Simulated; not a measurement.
Geometry relaxation, with input and output: Sn (part 1 of 2)

System: Sn (I4/mmm, 1 atom in the cell).
Method: DFT r2SCAN, scalar-relativistic, plane waves, PAW, no spin polarisation.

The structure derives from an entry of the Crystallography Open Database. It belongs to a series of runs on one base structure; here: dispersion relaxed: none. Figures and captions count atoms from 1; the log counts them from 0 in places.

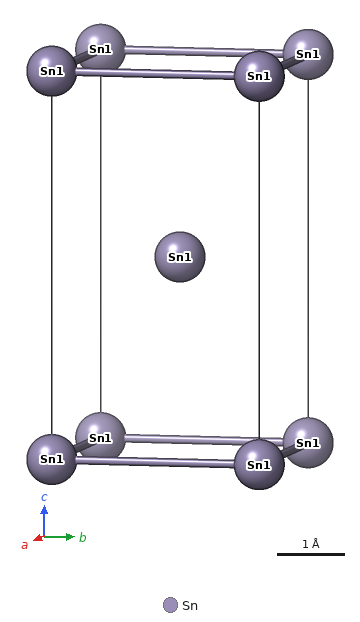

**Figure 1.** The structure as given in the input (ball-and-stick view of the cell 2 times as large as that of the calculation, set on its symmetry axes, seen slightly off an axis; atoms are numbered from 1 in the order of the input). An atom can appear more than once, as a periodic image.

Input:
```yaml
crystal:
  lattice:
    - [-1.59075, 1.59075, 2.91565]
    - [1.59075, -1.59075, 2.91565]
    - [1.59075, 1.59075, -2.91565]
  atoms:
    - { symbol: Sn, position: [0.0, 0.0, 0.0] }
basis:
  ecutwfc: 500
kpoints:
  mp_grid: { grid: [18, 18, 18] }
hamiltonian:
  xc: r2scan
scf:
  occupations: { method: gaussian, width: 0.1 }
output:
  forces: true
  stress: true
  eigenvalues: true
relax:
  adjacent_minimum: "off"
  f_tol: 0.01
  max_steps: 60
  cell: { stress_tol: 0.05 }
```

Hardware: 1 thread of AMD EPYC (Zen 3), 189 GiB of memory available, shared host.

Command:
```bash
dft run input.yaml --threads 1 --pin off --max-ram 2560MiB --backend cpu --events-out ev --progress --plain --runs-dir out
```

Log:
```
Engine: dft, x86_64-unknown-linux-gnu
Pseudopotentials: kind: paw
Pseudopotential: Sn, paw, valence charge 14, recommended cutoff 500 eV (meta_gga), Sn.paw
Functional definition: r2SCAN
  parameter k0 = 0.174
  parameter k1 = 0.065
  parameter a1 = 4.9479
  exchange = r2scan_x(k0 = k0, k1 = k1, a1 = a1)
  correlation = r2scan_c
Crystal: 1 atoms, lattice volume = 29.512 Å³
Basis set: ecut = 500 eV, 755 PW (Γ), exchange–correlation on 108×108×108 points (64 copies of the dense FFT grid, shifted against one another)
Bands: 11, of which v1, the nominal top of the filled ones, is band 7 counted from 1 (6 counted from 0)
Symmetry: 16 space group operations
Space group: I4/mmm (ITA 139), of the structure as read, at distance tolerance 3.1e-5 Å
k-points: 480 of 5832
Non-local potential: Sn, projectors of the file, l = 0: 2, l = 1: 2, l = 2: 2, l = 3: 2
PAW form: soft (Blöchl's): semilocal exchange-correlation on the pseudo side does not see the compensation charge
PAW frozen core: Sn, regenerated for the run's functional (the file was generated under x = pbe(κ = 0.804, μ = 0.2195149727645171), c = pbe(β = 0.06672455060314922))
PAW one-centre angular grid: Sn, 590 points (default); XC on 249 of its mesh's 2787 points in the sphere
Initial density: superposition of atomic densities (neutral atoms: chi_scale 0, normalization atom), corrected by the library's trained network
Initial wavefunctions: pseudopotential atomic-orbital guess
Functional: x = r2scan, c = r2scan; τ floored in thin density (d = 2e-4 eV/Å³)
SCF iter   1: F=—  HF=-6038.358016 eV  |F-HF|=—  |Δ(HF+E_count)|=         —  Δρ=4.49e-3  dr2=2.59e-3  dr2_τ=2.05e-4  ethr=1.77e-3  ⟨swp⟩=5.0  Hψ=31122  notcnv=0
preconditioner: auto → Kerker (q_TF=auto, 2.409 Å⁻¹)  [metal: Δε(μ)=0.003 eV  Ē_g=23.870 eV  σ=0.100 eV  W_gap=0.02  n_scr=10 (ndim 8)  ℏωp=25.6 eV  f_vac=0.000  D(μ)=0.51/eV (n_scr^D=0)]
SCF iter   2: F=—  HF=-6038.362325 eV  |F-HF|=—  |Δ(HF+E_count)|=   4.31e-3  Δρ=2.37e-3  dr2=7.62e-4  dr2_τ=2.17e-5  ethr=1.85e-5  ⟨swp⟩=3.0  Hψ=14177  notcnv=0  defer=86
SCF iter   3: F=—  HF=-6038.362762 eV  |F-HF|=—  |Δ(HF+E_count)|=   4.37e-4  Δρ=5.00e-4  dr2=5.78e-5  dr2_τ=2.14e-6  ethr=5.44e-6  ⟨swp⟩=2.0  Hψ=6143  notcnv=0  defer=86
SCF iter   4: F=—  HF=-6038.362812 eV  |F-HF|=—  |Δ(HF+E_count)|=   5.03e-5  Δρ=1.63e-4  dr2=8.66e-6  dr2_τ=3.76e-8  ethr=4.13e-7  ⟨swp⟩=2.9  Hψ=8507  notcnv=0  defer=86
SCF iter   5: F=—  HF=-6038.362823 eV  |F-HF|=—  |Δ(HF+E_count)|=   1.11e-5  Δρ=3.72e-5  dr2=5.39e-7  dr2_τ=6.42e-9  ethr=6.19e-8  ⟨swp⟩=2.0  Hψ=6153  notcnv=0  defer=86
SCF iter   6: F=-6038.362824 eV  HF=-6038.362824 eV  |F-HF|=2.01e-8  |Δ(HF+E_count)|=   8.91e-7  Δρ=1.00e-5  dr2=2.77e-8  dr2_τ=4.57e-10  ethr=7.14e-10  ⟨swp⟩=6.7  Hψ=25710  notcnv=0
SCF 1 converged in 6 iterations: F = -6038.362824 eV  dr2 = 2.77e-8
  greatest PAW one-centre occupation: 0.991 electrons in one spin orbital (limit 2), on the Sn atom at site 0 (counted from 0), in its partial waves of l = 2
relax step   1: F+E_penalty+E_count = -6038.36282400 eV  Δ(F+E_penalty+E_count) = +0.000e0 eV  max|allowed force component| = 0.000e0 eV/Å  Δτ_max = 0.0000 Å  P = -2.792 GPa  Ω = 29.512 Å³  (6 SCF iters, dr2 threshold 1.00e-7 eV, accepted)
Crystal: 1 atoms, lattice volume = 27.658 Å³
Basis set: ecut = 500 eV, 707 PW (Γ), exchange–correlation on 108×108×108 points (64 copies of the dense FFT grid, shifted against one another)
Initial density: handed on by an earlier stage of this run
Initial wavefunctions: those handed on with the density
iter 1 solved again at ethr=1.10e-6 eV; its pass at ethr=3.10e-3 eV (dr2=1.55e-4 eV) is discarded
SCF iter   1: F=—  HF=-6038.347307 eV  |F-HF|=—  |Δ(HF+E_count)|=         —  Δρ=6.64e-4  dr2=1.66e-4  dr2_τ=9.39e-3  ethr=1.10e-6  ⟨swp⟩=2.2  Hψ=50601  notcnv=0
preconditioner: auto → Kerker (q_TF=auto, 2.436 Å⁻¹)  [metal: Δε(μ)=0.003 eV  Ē_g=24.158 eV  σ=0.100 eV  W_gap=0.02  n_scr=10 (ndim 8)  ℏωp=26.4 eV  f_vac=0.000  D(μ)=0.54/eV (n_scr^D=0)]
SCF iter   2: F=—  HF=-6038.382913 eV  |F-HF|=—  |Δ(HF+E_count)|=   3.56e-2  Δρ=6.71e-4  dr2=9.66e-5  dr2_τ=1.22e-6  ethr=1.10e-6  ⟨swp⟩=2.9  Hψ=11436  notcnv=0
SCF iter   3: F=—  HF=-6038.382982 eV  |F-HF|=—  |Δ(HF+E_count)|=   6.89e-5  Δρ=4.43e-4  dr2=4.21e-5  dr2_τ=5.06e-7  ethr=6.90e-7  ⟨swp⟩=2.0  Hψ=6003  notcnv=0
SCF iter   4: F=—  HF=-6038.383009 eV  |F-HF|=—  |Δ(HF+E_count)|=   2.68e-5  Δρ=2.23e-4  dr2=1.23e-5  dr2_τ=8.62e-8  ethr=3.01e-7  ⟨swp⟩=1.1  Hψ=5320  notcnv=0
SCF iter   5: F=—  HF=-6038.383024 eV  |F-HF|=—  |Δ(HF+E_count)|=   1.47e-5  Δρ=5.84e-5  dr2=9.56e-7  dr2_τ=4.93e-9  ethr=8.81e-8  ⟨swp⟩=2.1  Hψ=6394  notcnv=0
SCF iter   6: F=—  HF=-6038.383025 eV  |F-HF|=—  |Δ(HF+E_count)|=   8.30e-7  Δρ=3.84e-5  dr2=4.58e-7  dr2_τ=3.33e-9  ethr=6.83e-9  ⟨swp⟩=2.0  Hψ=6239  notcnv=0
SCF iter   7: F=—  HF=-6038.383025 eV  |F-HF|=—  |Δ(HF+E_count)|=   1.11e-7  Δρ=2.27e-5  dr2=1.60e-7  dr2_τ=1.22e-9  ethr=3.27e-9  ⟨swp⟩=1.4  Hψ=5617  notcnv=0
SCF iter   8: F=-6038.383025 eV  HF=-6038.383025 eV  |F-HF|=2.20e-8  |Δ(HF+E_count)|=   5.70e-8  Δρ=1.22e-5  dr2=4.74e-8  dr2_τ=3.86e-10  ethr=7.14e-10  ⟨swp⟩=4.1  Hψ=15157  notcnv=0
SCF 2 converged in 8 iterations: F = -6038.383025 eV  dr2 = 4.74e-8
relax step   2: F+E_penalty+E_count = -6038.38302489 eV  Δ(F+E_penalty+E_count) = -2.020e-2 eV  max|allowed force component| = 0.000e0 eV/Å  Δτ_max = 0.0000 Å  P = -0.113 GPa  Ω = 27.658 Å³  energy of the carried Pulay correction = +4.767e-5 eV  (8 SCF iters, dr2 threshold 1.00e-7 eV, accepted)
Crystal: 1 atoms, lattice volume = 27.368 Å³
iter 1 solved again at ethr=2.67e-6 eV; its pass at ethr=3.10e-3 eV (dr2=3.73e-4 eV) is discarded
SCF iter   1: F=—  HF=-6038.383750 eV  |F-HF|=—  |Δ(HF+E_count)|=         —  Δρ=8.93e-4  dr2=3.37e-4  dr2_τ=1.01e-3  ethr=2.67e-6  ⟨swp⟩=2.0  Hψ=48709  notcnv=0
preconditioner: auto → Kerker (q_TF=auto, 2.440 Å⁻¹)  [metal: Δε(μ)=0.003 eV  Ē_g=24.163 eV  σ=0.100 eV  W_gap=0.01  n_scr=10 (ndim 8)  ℏωp=26.6 eV  f_vac=0.000  D(μ)=0.63/eV (n_scr^D=0)]
SCF iter   2: F=—  HF=-6038.387249 eV  |F-HF|=—  |Δ(HF+E_count)|=   3.50e-3  Δρ=2.97e-4  dr2=2.59e-5  dr2_τ=7.63e-7  ethr=2.40e-6  ⟨swp⟩=2.6  Hψ=8859  notcnv=0
SCF iter   3: F=—  HF=-6038.387264 eV  |F-HF|=—  |Δ(HF+E_count)|=   1.48e-5  Δρ=1.77e-4  dr2=1.07e-5  dr2_τ=1.02e-7  ethr=1.85e-7  ⟨swp⟩=1.8  Hψ=5759  notcnv=0
SCF iter   4: F=—  HF=-6038.387271 eV  |F-HF|=—  |Δ(HF+E_count)|=   7.35e-6  Δρ=3.92e-5  dr2=5.26e-7  dr2_τ=3.49e-9  ethr=7.65e-8  ⟨swp⟩=2.0  Hψ=6253  notcnv=0
SCF iter   5: F=—  HF=-6038.387272 eV  |F-HF|=—  |Δ(HF+E_count)|=   3.77e-7  Δρ=1.85e-5  dr2=1.58e-7  dr2_τ=7.60e-10  ethr=7.14e-10  ⟨swp⟩=6.2  Hψ=26032  notcnv=0
SCF iter   6: F=-6038.387272 eV  HF=-6038.387272 eV  |F-HF|=1.55e-10  |Δ(HF+E_count)|=   3.69e-8  Δρ=8.30e-6  dr2=2.99e-8  dr2_τ=1.40e-10  ethr=7.14e-10  ⟨swp⟩=5.1  Hψ=21666  notcnv=0
SCF 3 converged in 6 iterations: F = -6038.387272 eV  dr2 = 2.99e-8
relax step   3: F+E_penalty+E_count = -6038.38727159 eV  Δ(F+E_penalty+E_count) = -4.247e-3 eV  max|allowed force component| = 0.000e0 eV/Å  Δτ_max = 0.0000 Å  P = +0.222 GPa  Ω = 27.368 Å³  energy of the carried Pulay correction = +5.656e-5 eV  (6 SCF iters, dr2 threshold 1.00e-7 eV, accepted)
Crystal: 1 atoms, lattice volume = 27.007 Å³
Basis set: ecut = 500 eV, 689 PW (Γ), exchange–correlation on 108×108×108 points (64 copies of the dense FFT grid, shifted against one another)
iter 1 solved again at ethr=2.29e-5 eV; its pass at ethr=3.10e-3 eV (dr2=3.20e-3 eV) is discarded
SCF iter   1: F=—  HF=-6038.375610 eV  |F-HF|=—  |Δ(HF+E_count)|=         —  Δρ=3.00e-3  dr2=3.39e-3  dr2_τ=8.89e-3  ethr=2.29e-5  ⟨swp⟩=2.5  Hψ=50289  notcnv=0
preconditioner: auto → Kerker (q_TF=auto, 2.445 Å⁻¹)  [metal: Δε(μ)=0.004 eV  Ē_g=24.193 eV  σ=0.100 eV  W_gap=0.02  n_scr=10 (ndim 8)  ℏωp=26.7 eV  f_vac=0.000  D(μ)=0.47/eV (n_scr^D=0)]
SCF iter   2: F=—  HF=-6038.396885 eV  |F-HF|=—  |Δ(HF+E_count)|=   2.13e-2  Δρ=1.25e-3  dr2=4.86e-4  dr2_τ=5.98e-6  ethr=2.29e-5  ⟨swp⟩=3.0  Hψ=10810  notcnv=0
SCF iter   3: F=—  HF=-6038.397006 eV  |F-HF|=—  |Δ(HF+E_count)|=   1.21e-4  Δρ=6.42e-4  dr2=1.50e-4  dr2_τ=1.35e-6  ethr=3.47e-6  ⟨swp⟩=1.3  Hψ=5443  notcnv=0
SCF iter   4: F=—  HF=-6038.397057 eV  |F-HF|=—  |Δ(HF+E_count)|=   5.12e-5  Δρ=2.04e-4  dr2=1.55e-5  dr2_τ=7.50e-8  ethr=1.07e-6  ⟨swp⟩=2.0  Hψ=6226  notcnv=0
SCF iter   5: F=—  HF=-6038.397062 eV  |F-HF|=—  |Δ(HF+E_count)|=   4.59e-6  Δρ=7.55e-5  dr2=2.27e-6  dr2_τ=1.43e-8  ethr=1.11e-7  ⟨swp⟩=2.0  Hψ=6201  notcnv=0
SCF iter   6: F=—  HF=-6038.397062 eV  |F-HF|=—  |Δ(HF+E_count)|=   7.55e-7  Δρ=2.11e-5  dr2=1.71e-7  dr2_τ=8.15e-10  ethr=1.62e-8  ⟨swp⟩=2.0  Hψ=6213  notcnv=0
SCF iter   7: F=-6038.397063 eV  HF=-6038.397063 eV  |F-HF|=1.21e-9  |Δ(HF+E_count)|=   4.31e-8  Δρ=6.81e-6  dr2=1.81e-8  dr2_τ=9.67e-11  ethr=7.14e-10  ⟨swp⟩=5.0  Hψ=23627  notcnv=0
SCF 4 converged in 7 iterations: F = -6038.397063 eV  dr2 = 1.81e-8
relax step   4: F+E_penalty+E_count = -6038.39706251 eV  Δ(F+E_penalty+E_count) = -9.791e-3 eV  max|allowed force component| = 0.000e0 eV/Å  Δτ_max = 0.0000 Å  P = +0.677 GPa  Ω = 27.007 Å³  energy of the carried Pulay correction = +7.022e-5 eV  (7 SCF iters, dr2 threshold 1.00e-7 eV, accepted)
Crystal: 1 atoms, lattice volume = 29.956 Å³
Basis set: ecut = 500 eV, 781 PW (Γ), exchange–correlation on 108×108×108 points (64 copies of the dense FFT grid, shifted against one another)
iter 1 solved again at ethr=1.33e-5 eV; its pass at ethr=3.10e-3 eV (dr2=1.86e-3 eV) is discarded
SCF iter   1: F=—  HF=-6038.216853 eV  |F-HF|=—  |Δ(HF+E_count)|=         —  Δρ=2.37e-3  dr2=1.98e-3  dr2_τ=2.81e-2  ethr=1.33e-5  ⟨swp⟩=1.9  Hψ=51196  notcnv=0
preconditioner: auto → Kerker (q_TF=auto, 2.403 Å⁻¹)  [metal: Δε(μ)=0.005 eV  Ē_g=23.623 eV  σ=0.100 eV  W_gap=0.03  n_scr=10 (ndim 8)  ℏωp=25.4 eV  f_vac=0.000  D(μ)=0.53/eV (n_scr^D=0)]
SCF iter   2: F=—  HF=-6038.363277 eV  |F-HF|=—  |Δ(HF+E_count)|=   1.46e-1  Δρ=1.20e-3  dr2=3.25e-4  dr2_τ=5.35e-6  ethr=1.33e-5  ⟨swp⟩=2.4  Hψ=10794  notcnv=0
SCF iter   3: F=—  HF=-6038.363478 eV  |F-HF|=—  |Δ(HF+E_count)|=   2.01e-4  Δρ=5.33e-4  dr2=8.74e-5  dr2_τ=2.60e-6  ethr=2.32e-6  ⟨swp⟩=2.0  Hψ=6233  notcnv=0
SCF iter   4: F=—  HF=-6038.363533 eV  |F-HF|=—  |Δ(HF+E_count)|=   5.51e-5  Δρ=1.70e-4  dr2=1.09e-5  dr2_τ=1.05e-7  ethr=6.25e-7  ⟨swp⟩=2.0  Hψ=6236  notcnv=0
SCF iter   5: F=—  HF=-6038.363539 eV  |F-HF|=—  |Δ(HF+E_count)|=   5.85e-6  Δρ=8.52e-5  dr2=2.43e-6  dr2_τ=2.30e-8  ethr=7.79e-8  ⟨swp⟩=2.0  Hψ=6100  notcnv=0
SCF iter   6: F=—  HF=-6038.363540 eV  |F-HF|=—  |Δ(HF+E_count)|=   1.06e-6  Δρ=4.01e-5  dr2=5.62e-7  dr2_τ=5.31e-9  ethr=1.73e-8  ⟨swp⟩=2.3  Hψ=6554  notcnv=0
SCF iter   7: F=-6038.363540 eV  HF=-6038.363540 eV  |F-HF|=2.36e-8  |Δ(HF+E_count)|=   3.55e-7  Δρ=1.22e-5  dr2=5.41e-8  dr2_τ=7.58e-10  ethr=7.14e-10  ⟨swp⟩=3.0  Hψ=20286  notcnv=0
the search or the solves at the SCF's close seem to have found levels that the self-consistency loop had missed (the run counts 2). By its estimate they hold under 1e-12 electrons; where the run keeps them, the occupations were computed again with them
SCF 5 converged in 7 iterations: F = -6038.363540 eV  dr2 = 5.41e-8
relax step   5: F+E_penalty+E_count = -6038.36353998 eV  Δ(F+E_penalty+E_count) = +3.352e-2 eV  max|allowed force component| = 0.000e0 eV/Å  Δτ_max = 0.0000 Å  P = -3.837 GPa  Ω = 29.956 Å³  energy of the carried Pulay correction = -1.820e-6 eV  (7 SCF iters, dr2 threshold 1.00e-7 eV, rejected (line search))
Crystal: 1 atoms, lattice volume = 27.364 Å³
Basis set: ecut = 500 eV, 713 PW (Γ), exchange–correlation on 108×108×108 points (64 copies of the dense FFT grid, shifted against one another)
iter 1 solved again at ethr=1.71e-6 eV; its pass at ethr=3.10e-3 eV (dr2=2.40e-4 eV) is discarded
```

Cost: the r2SCAN cell relaxation behind this needed 6.5 min of wall time on one thread of AMD EPYC (Zen 3). The machine was shared, and the program was a development build.
